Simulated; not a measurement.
# YbB2 (P6/mmm): test of the smearing width, by script

How much does the smearing width move the energy of YbB2 (P6/mmm)? A script is to give a test of the smearing width; the system is YbB2 (P6/mmm).

Program: an electronic-structure code, driven from Python. Level of theory: DFT LDA, plane waves, PAW. These are calculated values, not measurements.

## (1) The structure

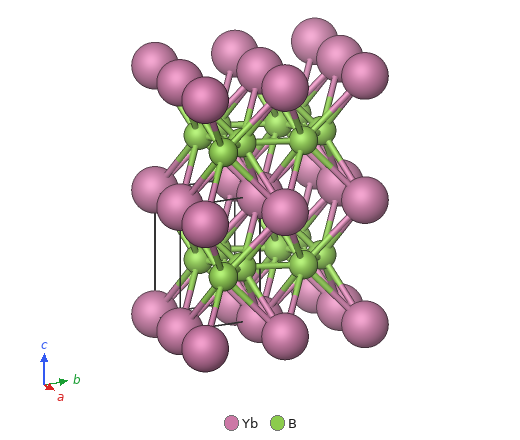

The starting structure, viewed slightly off an axis; ytterbium pink, boron green. 2×2×2 cells are drawn. Atoms on cell faces are repeated.

Input file ybb2.vasp:

```text
YbB2
1.0
   3.25030000    0.00000000    0.00000000
  -1.62515000    2.81484237    0.00000000
   0.00000000    0.00000000    3.73150000
Yb B
1 2
Direct
   0.00000000    0.00000000    0.00000000
   0.33333333    0.66666667    0.50000000
   0.66666667    0.33333333    0.50000000
```

## (2) The script

File run_smear.py:

```python
# -*- coding: utf-8 -*-
"""How the energy of YbB2 depends on the smearing."""

import warnings

import dft as az
from ase.io import read
import matplotlib.pyplot as plt

XC = "lda"
KMESH = (7, 7, 6)

warnings.simplefilter("ignore", az.DeckWarning)

atoms = read("ybb2.vasp", format="vasp")
system = az.Crystal.from_ase(atoms)

calculation = (
    system.calculation()
    .functional(XC)
    .basis(34 * az.Ry)
    .kpoints(*KMESH, center="gamma")
    .forces()
    .stress()
)

rows = []
for value in [0.5, 0.3, 0.2, 0.1]:
    rep = calculation.occupations("fermi_dirac", width=value).run(threads=1).report
    rows.append((value, rep["free_energy_ev"] / len(rep["lattice"]["sites"]), rep["n_iterations"], sum(rep["stress_gpa"][i][i] for i in range(3)) / 3, max(abs(f) for row in rep["forces_ev_ang"] for f in row), rep["n_kpoints"]))

print("  width (eV)   F/atom (eV)    iterations       P (GPa)  max component (eV/A)      k-points")
for row in rows:
    print(f"{str(row[0]):>12s}  {row[1]:12.5f}  {row[2]:12d}  {row[3]:12.3f}  {row[4]:20.4f}  {row[5]:12d}")

# the last row is the reference
for row in rows[:-1]:
    shift = 1000 * (row[1] - rows[-1][1])
    print(f"{row[0]}: {shift:+.2f} meV/atom" + ("  (within 2 meV)" if abs(shift) < 2 else ""))
plt.figure(figsize=(4.5, 3))
plt.plot([str(row[0]) for row in rows], [1000 * (row[1] - rows[-1][1]) for row in rows], "o-")
plt.xlabel("width (eV)")
plt.ylabel("F - F(last) (meV/atom)")
plt.tight_layout()
plt.savefig("smear.png", dpi=100)
```

## (3) The calls as engine input

The package turns the script's settings into the engine's input (first run):

```yaml
crystal:
  lattice:
    - [3.2503, 0.0, 0.0]
    - [-1.62515, 2.81484237, 0.0]
    - [0.0, 0.0, 3.7315]
  atoms:
    - { symbol: Yb, position: [0.0, 0.0, 0.0] }
    - { symbol: B, position: [0.33333333, 0.66666667, 0.5] }
    - { symbol: B, position: [0.6666666700000001, 0.33333333, 0.5] }
basis:
  ecutwfc: 462.593566181796
kpoints:
  mp_grid:
    grid: [7, 7, 6]
    shift: [0.0, 0.0, 0.0]
hamiltonian:
  xc: lda
scf:
  occupations:
    method: fermi_dirac
    width: 0.5
output:
  forces: true
  stress: true
```

## (4) Running it

Launch:

```sh
python run_smear.py
```

The program printed:

```text
  width (eV)   F/atom (eV)    iterations       P (GPa)  max component (eV/A)      k-points
         0.5   -4620.96483             8        -7.069                0.0000            32
         0.3   -4620.72616             8        -6.795                0.0000            32
         0.2   -4620.63498             8        -6.721                0.0000            32
         0.1   -4620.57093             8        -6.852                0.0000            32
0.5: -393.90 meV/atom
0.3: -155.24 meV/atom
0.2: -64.06 meV/atom
```

It took 8 s on 1 thread of Arm Neoverse V2, shared host; peak memory 0.46 GiB.

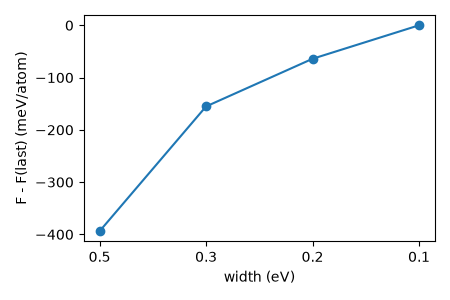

The script's own figure, smear.png.

## (5) Inputs of later runs

The engine's inputs for the other runs:

Run 2, against run 1:

```diff
@@ -21 +21 @@
-    width: 0.5
+    width: 0.3
```

Run 3, against run 1:

```diff
@@ -21 +21 @@
-    width: 0.5
+    width: 0.2
```

Run 4, against run 1:

```diff
@@ -21 +21 @@
-    width: 0.5
+    width: 0.1
```

## (6) What each run gave

One row for each of the 4 runs:

```
run  width (eV)  energy from run 4 (meV/atom)  the same at zero width (meV/atom)  pressure (GPa)  SCF cycles  CPU time (s)
  1         0.5                       -393.90                             -79.12           -7.07           8           1.5
  2         0.3                       -155.24                             -25.26           -6.80           8           1.5
  3         0.2                        -64.06                              -7.48           -6.72           8           1.5
  4         0.1                          0.00                               0.00           -6.85           8           1.5
```

Energies are free energies F = E - TS of the smeared occupations. 

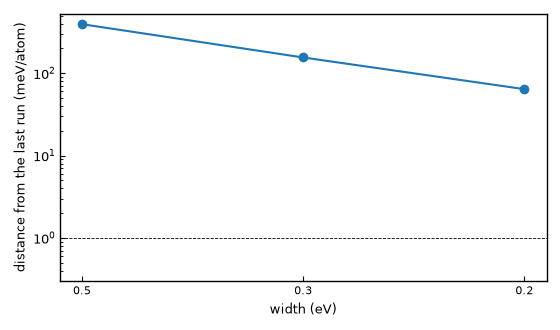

How far each run lies from the last one; the dashed line marks 1 meV/atom.

## (7) What came out

| quantity | value |
| --- | --- |
| runs compared | 4 |
| last run but one, from the last | -64.06 meV/atom |
| within 5 meV/atom of the last run from | no earlier run |

What this shows: Going from 0.1 to 0.5 eV changes F by -393.9 meV an atom. With this scheme F falls roughly as the square of the width; the report's estimate for zero width (energy_sigma0_ev) moves by only -79.1 meV. The pressure moves from -6.85 to -7.07 GPa. What to keep in mind:
- Semilocal functionals put the nearly full 4f shell of Yb too close to the Fermi level.
- For a metal this k-point mesh is coarse: on a finer one energies can move by several to tens of meV an atom and pressures by half a GPa or more, differences at one mesh by less.
- A Fermi-Dirac width this large means warm electrons, whose thermal share enters the free energy.
- Forces vanish by symmetry here and test nothing.
- The narrowest width needs the finest mesh, so the last row is no converged reference.
- At these settings the cell as given stands under about -7 GPa, so it isn't at this functional's equilibrium volume.
